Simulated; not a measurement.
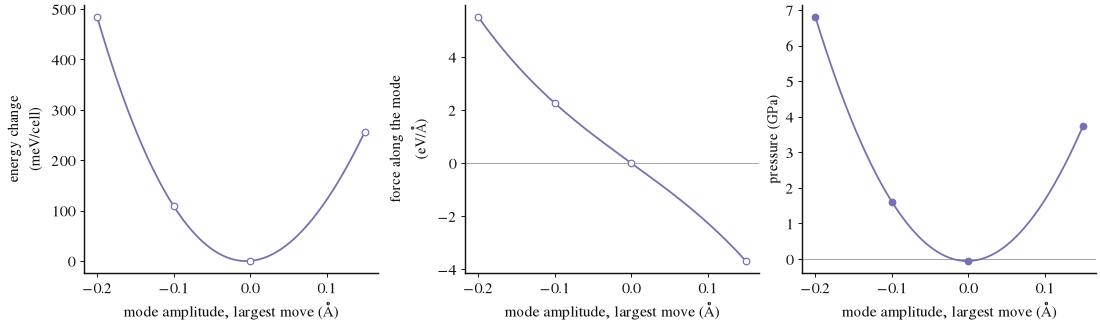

The plot gives the computed energy change, force along the mode and pressure against mode amplitude for TaO₃, space group Pm-3m (No. 221).

Structure:
```yaml
crystal:
  lattice:
    - [3.92764, 0.00000, 0.00000]
    - [0.00000, 3.92764, 0.00000]
    - [0.00000, 0.00000, 3.92764]
  atoms:
    - { symbol: Ta, position: [0.50000, 0.50000, 0.50000] }
    - { symbol: O, position: [0.00000, 0.50000, 0.50000] }
    - { symbol: O, position: [0.50000, 0.50000, 0.00000] }
    - { symbol: O, position: [0.50000, 0.00000, 0.50000] }
```

Displacement pattern for amplitude 1 (x, y, z for each atom, in the order of the cell):
| atom | x | y | z |
| --- | --- | --- | --- |
| Ta1 | 0.00 | 0.00 | −0.03 |
| O2 | 0.00 | 0.00 | −0.30 |
| O3 | 0.00 | 0.00 | 1.00 |
| O4 | 0.00 | 0.00 | −0.30 |

Method: a normal mode of the cell frozen into a crystal at growing amplitude, by plane-wave density functional theory with PAW datasets, free energies less that of the undisturbed cell, pressure positive in compression; scalar-relativistic. Level: r2SCAN, collinear spin.

wave cutoff 500 eV; k mesh 12×12×12; occupations Gaussian; smearing width 0.15 eV; k shift (0, 0, 0) (mesh steps); start relaxed.

The numbers behind the figure:

```json
{"mode amplitude, largest move (Å)": "-0.20", "energy change (meV/cell)": "484.4", "force along the mode (eV/Å)": "5.50", "pressure (GPa)": "6.806"}
{"mode amplitude, largest move (Å)": "-0.10", "energy change (meV/cell)": "108.8", "force along the mode (eV/Å)": "2.26", "pressure (GPa)": "1.610"}
{"mode amplitude, largest move (Å)": "0.00", "energy change (meV/cell)": "0.0", "force along the mode (eV/Å)": "0.00", "pressure (GPa)": "-0.058"}
{"mode amplitude, largest move (Å)": "0.15", "energy change (meV/cell)": "256.3", "force along the mode (eV/Å)": "-3.69", "pressure (GPa)": "3.742"}
```

Limits of the calculation: state may not be the lowest.

Run times: 4 of the runs behind this (r2SCAN single point; inputs of 4 atoms) took 50 to 84 s of wall time each, on 1 to 2 threads of AMD EPYC 7R43 (Zen 3) or Arm Neoverse V2. Launch command of the longest: `dft run input.yaml --threads 2 --pin off --max-ram 5120MiB --backend cpu --events-out ev --progress --plain --runs-dir out`. The hosts were shared, so the times are rough. The program was a development build.
